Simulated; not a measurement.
# RbBr (Fm-3m): the HSE06 gap against the k mesh of the hybrid

How far can the k mesh of the hybrid be lowered for the gap of RbBr (Fm-3m)?

Method: DFT, HSE06, plane waves, PAW; PAW set soft_1, in the unnamed code.

The database entry behind the starting cell differs from later determinations by our own check (about 0.5 % short), so it need not match the best structure at ambient conditions.

### Step 1. Starting point

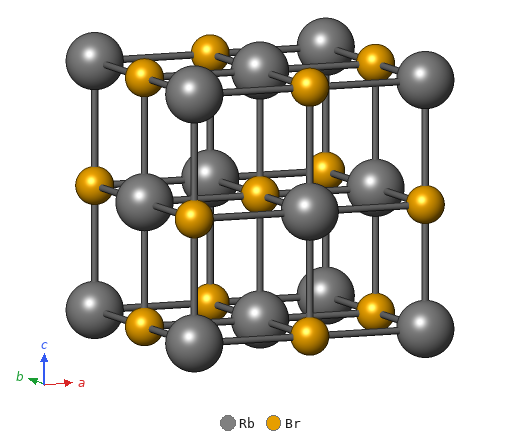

Start, viewed slightly off an axis; rubidium grey, bromine orange. This picture shows the conventional cell, with its axes. Some periodic images of atoms are drawn too.

The cell and positions come from the Crystallography Open Database and are kept as given unless a step says otherwise.

### Step 2. k mesh of the hybrid: 2×2×2

Contents of input.yaml:

```yaml
crystal:
  lattice:
    - [0.0, 3.427, 3.427]
    - [3.427, 0.0, 3.427]
    - [3.427, 3.427, 0.0]
  atoms:
    - { symbol: Rb, position: [0.0, 0.0, 0.0] }
    - { symbol: Br, position: [0.5, 0.5, 0.5] }
kpoints:
  mp_grid: { grid: [2, 2, 2] }
  band_path:
    path:
      - [0.0, 0.0, 0.0]
      - [0.5, 0.0, 0.5]
      - [0.625, 0.25, 0.625]
      - [0.375, 0.375, 0.75]
      - [0.5, 0.5, 0.5]
      - [0.5, 0.25, 0.75]
    npoints: 1
hamiltonian:
  xc: hse06
  pseudopotentials: { kind: paw, paw: { folder: soft_1 } }
scf:
  occupations: { method: fixed }
  n_extra_bands: 4
output:
  eigenvalues: true
```

Command:

```bash
> dft run input.yaml --threads 24 --pin off --max-ram 82944MiB --backend cuda --events-out ev --progress --plain --runs-dir out --devices 1 --max-vram 78GiB
```

Numbers of over 12 decimals in the logs are rounded to 6 here.

The program printed:

```text
scf.n_extra_bands = 4 over 8 filled bands (N_el = 16.0): the run solves 12 bands
exact exchange: scf.exx.singularity resolves to wigner_seitz, which cuts the screened interaction at the faces of the exchange supercell's Wigner-Seitz cell, so that each pair interacts once, at the shortest of its separations (the periodic images that this leaves out come, for a point-like exchange hole, to about 0.020 eV on a filled level). The cut falls within the interaction's reach, and what an exchange supercel [...]
GPUs: using 1 of 1 available (devices: 1).
Engine: dft, aarch64-unknown-linux-gnu
Pseudopotentials: kind: paw
Pseudopotential: Rb, paw, valence charge 9, recommended cutoff 420 eV (normal), soft_1/Rb.paw
Pseudopotential: Br, paw, valence charge 7, recommended cutoff 420 eV (normal), soft_1/Br.paw
Functional definition: HSE06
  parameter a = 0.25
  parameter omega = 0.11/bohr
  exchange = pbe_x - a*pbe_x_sr(omega) + a*exact_x_sr(omega)
  correlation = pbe_c
davidson cushion auto → on  (no smearing: the cushion is to keep the highest requested band from converging to the state above it; pin scf.eigensolver.cushion to override)
device memory: the entry about to start is reckoned to put 1.0 GiB on a device that reports 177.2 GiB free (of which the cap on the GPU budget leaves the run 78.0 GiB)
GPU FFT provider: cuFFT
GPU libraries: cuBLAS 13.8.1, cuFFT 12.4.0, cuSOLVER 12.3.2
GPU matrix products: emulated (plane waves: as basis.precision tells), large ones in fixed point in workspaces of 1.00 GiB
Crystal: 2 atoms, lattice volume = 80.496 Å³
Basis set: ecut = 420 eV, 1591 PW (Γ)
Bands: 12, of which v1, the nominal top of the filled ones, is band 8 counted from 1 (7 counted from 0)
Symmetry: 48 space group operations
Space group: Fm-3m (ITA 225), of the structure as read, at distance tolerance 4.3e-5 Å
k-points: 3 of 8
Non-local potential: Rb, projectors of the file, l = 0: 3, l = 1: 2, l = 2: 2
Non-local potential: Br, projectors of the file, l = 0: 2, l = 1: 2, l = 2: 2
PAW form: soft (Blöchl's): semilocal exchange-correlation on the pseudo side does not see the compensation charge
PAW frozen core: Rb, regenerated for the run's functional, and the local potential with it (the file was generated under x = pbe(κ = 0.804, μ = 0.219515), c = pbe(β = 0.066725))
PAW frozen core: Br, regenerated for the run's functional, and the local potential with it (the file was generated under x = pbe(κ = 0.804, μ = 0.219515), c = pbe(β = 0.066725))
PAW one-centre angular grid: Rb, 110 points (default); XC on 64 Gauss nodes
PAW one-centre angular grid: Br, 110 points (default); XC on 64 Gauss nodes
Initial density: superposition of atomic densities (chi_scale 0.1, normalization cell, long waves kept (reshape's long-wave potential 0.00 eV rms))
Initial wavefunctions: pseudopotential atomic-orbital guess
GPU buffer pool allocated for 46656 grid points (all kernels)
GPU transforms: local potential and band sums: pruned to the plane-wave sphere, on 36×36×36
Functional: x = pbe(κ = 0.804, μ = 0.219515), c = pbe(β = 0.066725), warm-up for x = pbe(κ = 0.804, μ = 0.219515) + 0.25 (exact − pbe) at short range (hse, ω = 0.207870 Å⁻¹), c = pbe(β = 0.066725); HSE06 as pw.x's `hse` composes it (authors' and Libxc's form: `xc: wpbeh`)
SCF iter   1: F=—  HF=-6054.470159 eV  |F-HF|=—  |Δ(HF+E_count)|=         —  Δρ=2.68e-2  dr2=1.13e0  ethr=1.00e-1  ⟨swp⟩=6.7  Hψ=129  notcnv=0
preconditioner: auto → none  [insulator: Δε(μ)=3.290 eV  Ē_g=13.479 eV  n_scr=14 (ndim 8)  ℏωp=15.5 eV  f_vac=0.000]
iter 2 solved again at ethr=3.89e-4 eV; its pass at ethr=7.08e-3 eV (dr2=6.22e-2 eV) is discarded
SCF iter   2: F=—  HF=-6054.005327 eV  |F-HF|=—  |Δ(HF+E_count)|=   4.65e-1  Δρ=6.54e-3  dr2=6.21e-2  ethr=3.89e-4  ⟨swp⟩=2.7  Hψ=191  notcnv=0
SCF iter   3: F=—  HF=-6054.005104 eV  |F-HF|=—  |Δ(HF+E_count)|=   2.23e-4  Δρ=2.97e-3  dr2=7.83e-3  ethr=3.88e-4  ⟨swp⟩=3.0  Hψ=92  notcnv=0
[...]
Frozen-core exchange: fock
SCF iter   1: F=—  HF=-6058.523136 eV  |F-HF|=—  |Δ(HF+E_count)|=         —  Δρ=2.60e-3  dr2=5.76e-3  ethr=3.24e-5  ⟨swp⟩=5.0  Hψ=153  notcnv=0
preconditioner: auto → none  [insulator: Δε(μ)=5.519 eV  Ē_g=15.161 eV  n_scr=14 (ndim 8)  ℏωp=15.5 eV  f_vac=0.076]
SCF iter   2: F=—  HF=-6058.522509 eV  |F-HF|=—  |Δ(HF+E_count)|=   6.28e-4  Δρ=1.01e-3  dr2=7.03e-4  ethr=3.24e-5  ⟨swp⟩=3.0  Hψ=96  notcnv=0
SCF iter   3: F=—  HF=-6058.523984 eV  |F-HF|=—  |Δ(HF+E_count)|=   1.48e-3  Δρ=1.88e-4  dr2=2.88e-5  ethr=3.49e-6  ⟨swp⟩=4.0  Hψ=107  notcnv=0  defer=1
SCF iter   4: F=—  HF=-6058.523977 eV  |F-HF|=—  |Δ(HF+E_count)|=   6.98e-6  Δρ=4.16e-5  dr2=1.99e-6  ethr=1.39e-7  ⟨swp⟩=3.7  Hψ=97  notcnv=0  defer=1
SCF iter   5: F=-6058.523978 eV  HF=-6058.523978 eV  |F-HF|=6.24e-9  |Δ(HF+E_count)|=   3.11e-7  Δρ=2.57e-6  dr2=8.48e-7  ethr=7.12e-9  ⟨swp⟩=4.0  Hψ=111  notcnv=0  defer=1
SCF 2 stopped early in 5 iterations: F = -6058.523978 eV  dr2 = 8.48e-7
hybrid outer 1: dexx = +1.857e-3 eV, tail = 5.43e-6 eV
GPU FFT provider: cuFFT
GPU libraries: cuBLAS 13.8.1, cuFFT 12.4.0, cuSOLVER 12.3.2
GPU matrix products: emulated (plane waves: as basis.precision tells), large ones in fixed point in workspaces of 1.00 GiB
GPU buffer pool allocated for 46656 grid points (all kernels)
GPU transforms: local potential and band sums: pruned to the plane-wave sphere, on 36×36×36
Exchange kernel: α = 0.2500, screened, ω = 0.2079 Å⁻¹, Wigner–Seitz truncation, v(0) = 839.6803 eV·Å³, q-mesh 2×2×2, nearest image of the exchange supercell L = 9.69 Å, pair-density grid 18×18×18, without the augmentation charges, whose exchange is taken in its separable form by FFT convolution over the k-point mesh (sized by the pseudopotential files, 27×27×27 at the most), smooth part of the exact exchange by density-matrix convolution in up to 289.1 MiB of GPU memory as planned if the GPU has room (build and FFT work areas not counted)
Frozen-core exchange: fock
SCF iter   1: F=—  HF=-6058.524098 eV  |F-HF|=—  |Δ(HF+E_count)|=         —  Δρ=2.25e-5  dr2=2.69e-7  ethr=1.70e-7  ⟨swp⟩=4.3  Hψ=102  notcnv=0
preconditioner: auto → none  [insulator: Δε(μ)=5.524 eV  Ē_g=15.144 eV  n_scr=14 (ndim 8)  ℏωp=15.5 eV  f_vac=0.090]
iter 2 solved again at ethr=4.03e-11 eV; its pass at ethr=1.55e-9 eV (dr2=6.44e-9 eV) is discarded
SCF iter   2: F=-6058.524098 eV  HF=-6058.524098 eV  |F-HF|=4.89e-9  |Δ(HF+E_count)|=   7.92e-8  Δρ=5.59e-6  dr2=1.62e-8  ethr=4.03e-11  ⟨swp⟩=3.3  Hψ=203  notcnv=0
SCF 3 converged in 2 iterations: F = -6058.524098 eV  dr2 = 1.62e-8
hybrid outer 2: dexx = +1.530e-7 eV, tail = 3.60e-8 eV, Δε = 7.61e-4 eV (about 5.68e-5 eV left of the loop's levels)
device memory: the entry about to start is reckoned to put 0.4 GiB on a device that reports 177.1 GiB free (of which the cap on the GPU budget leaves the run 78.0 GiB)
NSCF: frozen V_eff on 6 k-points
hybrid SCF converged: 2 outer / 7 inner (+4 warm-up), last move |dexx| = 1.53e-7 eV, tail = 3.60e-8 eV
Stability not checked: this state was not tested for a lower state beside it, because the functional holds exact exchange (a hybrid, or Hartree-Fock), whose exchange loop this test does not read (fock_operator; see scf.lower_state_search)
Free energy (F): -6058.524098 eV
Frozen-core exchange: fock
Harris-Foulkes:  -6058.524098 eV  (|F-HF|=4.89e-9)
Internal energy: -6058.524098 eV  (E = F + TS)
E sigma→0 (E₀):  -6058.524098 eV
Fermi energy:    0.422157 eV
--- Per-component energies (eV) ---
  E_band       = -128.847974
  E_kinetic    = 314.431036
  E_local      = -781.373643  (includes V_loc(G=0)·N_el)
  E_nonlocal   = 237.810562
  E_hartree    = 204.340829
  E_xc         = -257.192328
  E_vxc        = -192.154099  (∫ρ·V_xc dr)
  E_exx        = -33.355430  (= α·E_x^exact, valence–valence)
  E_paw        = -4972.113330  (= ΣΔE_a)
  E_vpaw       = -49.533609  (= ΣTr[D̂ρ^β])
  E_aug_tail   = -0.000018  (compensation charges beyond the density's cutoff)
  E_ewald      = -770.339449
  E_core_change = -0.732327  (= ΣΔE_core)
  E_smearing   = -0.000000  (= −TS)
  E_closure    = 0.000000  (closes the sum)
  Σ components = -6058.524098   (vs F -6058.524098, Δ=0.00e0)
--- Band table (eV) ---
  k-point 0: bands = [... 4 lower, -8.6495, 0.4222, 0.4222, 0.4222, 5.9467, 8.9332, 8.9332, 8.9332]
  k-point 1: bands = [... 4 lower, -8.5837, -0.5817, 0.0574, 0.0574, 8.3773, 9.3863, 11.2955, 11.2955]
  k-point 2: bands = [... 4 lower, -8.7256, -0.0632, 0.2582, 0.2582, 7.1577, 8.8230, 10.8521, 11.0215]
```

Run time: 2.3 s. Hardware: 1 × NVIDIA GB200 (shared by 2 runs) with 24 threads of Arm Neoverse V2, shared host; peak memory 1 GiB.

In the SCF lines HF is the Harris–Foulkes energy and dr2 the Hartree energy of the density residual, in eV; the loop may stop once dr2 is under the threshold and the program's other checks hold. Hψ counts applications of the Hamiltonian.

Numbers from this step:

* gap: 5.525 eV
* valence top at: Γ
* conduction bottom at: Γ
* least direct gap: 5.525 eV
* exact-exchange fraction: 0.25

The gap is direct, at Γ.

### Step 3. k mesh of the hybrid: 4×4×4

input.yaml: that of step 2 with these lines changed.

```diff
@@ -9,3 +9,3 @@
 kpoints:
-  mp_grid: { grid: [2, 2, 2] }
+  mp_grid: { grid: [4, 4, 4] }
   band_path:
```

The program printed:

```text
[...]
GPUs: using 1 of 1 available (devices: 1).
[...]
GPU FFT provider: cuFFT
GPU libraries: cuBLAS 13.8.1, cuFFT 12.4.0, cuSOLVER 12.3.2
[...]
Crystal: 2 atoms, lattice volume = 80.496 Å³
Basis set: ecut = 420 eV, 1591 PW (Γ)
Bands: 12, of which v1, the nominal top of the filled ones, is band 8 counted from 1 (7 counted from 0)
[... 1 set-up line as in the run before ...]
[...]
k-points: 8 of 64
[...]
Internal energy: -6058.583015 eV  (E = F + TS)
E sigma→0 (E₀):  -6058.583015 eV
Fermi energy:    0.385346 eV
[...]
--- Band table (eV; the first three rows and the last of 8) ---
  k-point 0: bands = [... 4 lower, -8.6340, 0.3853, 0.3853, 0.3853, 5.9063, 8.9212, 8.9212, 8.9212]
  k-point 1: bands = [... 4 lower, -8.6024, -0.1829, 0.1946, 0.1946, 7.1913, 8.7435, 9.6770, 9.6770]
  k-point 2: bands = [... 4 lower, -8.5709, -0.6369, 0.0175, 0.0175, 8.3423, 9.3602, 11.2917, 11.2917]
  k-point 7: bands = [... 4 lower, -8.6082, -0.1267, 0.0199, 0.0199, 8.6602, 8.6602, 9.9690, 10.4015]
[key lines of the parts left out:]
Free energy (F): -6058.583015 eV
```

The job ended after 3.2 s (1 × NVIDIA GB200 (shared by 2 runs) with 24 threads; peak memory 1.1 GiB; 9.5 s of CPU time).

Numbers from this step:

```yaml
gap: 5.521 eV
valence_top_at: Γ
conduction_bottom_at: Γ
least_direct_gap: 5.521 eV
```

The gap is 5.521 eV, −0.004 eV from the run before at this level.

### Step 4. k mesh of the hybrid: 6×6×6

input.yaml: that of step 3 with these lines changed.

```diff
@@ -9,3 +9,3 @@
 kpoints:
-  mp_grid: { grid: [4, 4, 4] }
+  mp_grid: { grid: [6, 6, 6] }
   band_path:
```

The program printed:

```text
[...]
GPUs: using 1 of 1 available (devices: 1).
[...]
GPU FFT provider: cuFFT
GPU libraries: cuBLAS 13.8.1, cuFFT 12.4.0, cuSOLVER 12.3.2
[...]
Crystal: 2 atoms, lattice volume = 80.496 Å³
Basis set: ecut = 420 eV, 1591 PW (Γ)
Bands: 12, of which v1, the nominal top of the filled ones, is band 8 counted from 1 (7 counted from 0)
[... 1 set-up line as in the run before ...]
[...]
k-points: 16 of 216
[...]
Internal energy: -6058.583181 eV  (E = F + TS)
E sigma→0 (E₀):  -6058.583181 eV
Fermi energy:    0.385194 eV
[...]
--- Band table (eV; the first three rows and the last of 16) ---
  k-point 0: bands = [... 4 lower, -8.6339, 0.3852, 0.3852, 0.3852, 5.9059, 8.9211, 8.9211, 8.9211]
  k-point 1: bands = [... 4 lower, -8.6181, 0.0816, 0.2879, 0.2879, 6.5523, 8.7543, 9.2645, 9.2645]
  k-point 2: bands = [... 4 lower, -8.5866, -0.4206, 0.1043, 0.1043, 7.8090, 8.9089, 10.2234, 10.2234]
  k-point 15: bands = [... 4 lower, -8.6338, -0.0543, -0.0442, 0.1084, 7.8592, 9.5652, 9.5938, 10.7394]
[key lines of the parts left out:]
Free energy (F): -6058.583181 eV
```

Run time: 4.1 s. Hardware: 1 × NVIDIA GB200 (shared by 2 runs) with 24 threads; peak memory 1.2 GiB; 15 s of CPU time.

This step gave:

* gap: 5.521 eV
* valence top at: Γ
* conduction bottom at: Γ
* least direct gap: 5.521 eV

The gap is 5.521 eV, as in the run before at this level.

### Step 5. The series

Differences are against the last row; a negative gap means that bands overlap, and a run with a band path holds that path's time. Times are wall times on 1 × NVIDIA GB200 (shared by 2 runs) with 24 threads of Arm Neoverse V2, shared host, good to a factor of about two.

| k mesh of the hybrid | gap (eV) | direct gap (eV) | gap error (eV) | energy error (meV/atom) | irreducible k | time |
| --- | --- | --- | --- | --- | --- | --- |
| 2×2×2 | 5.525 | 5.525 | +0.004 | +29.5 | 3 | 2.3 s |
| 4×4×4 | 5.521 | 5.521 | +0.0002 | +0.1 | 8 | 3.2 s |
| 6×6×6 | 5.521 | 5.521 | +0.000 | +0.0 | 16 | 4.1 s |

### Step 6. Summary of results

```
2×2×2 : 5.525 eV
4×4×4 : 5.521 eV
6×6×6 : 5.521 eV
```

**Reading.** The gap holds to 0.02 eV from 2×2×2 on, the cheapest setting tried. At 2×2×2 the gap is off by +0.004 eV and the energy by +30 meV/atom. The gap is read over the mesh and added points near the edges, so meshes differ mainly through the density and, for a hybrid, the exchange operator.

[Paths, hosts, dates, memory and timing lines, banners, echoed tables and standing remarks are left out of the program output.]

[Logs are printed without paths, hosts, clocks, repeated set-up lines and the standing remarks that a program may print on its own settings, such as how far it seeks lower states.]

[Runs of the session that timed out or met a known fault of the program may be left out.]

[Cells called generated may have been cut or substituted from an entry of the Crystallography Open Database or the Materials Project.]

[Hosts, paths, dates, database ids (printed as entryN), source tags and the programs' standing remarks are cut or masked in the printed files.]
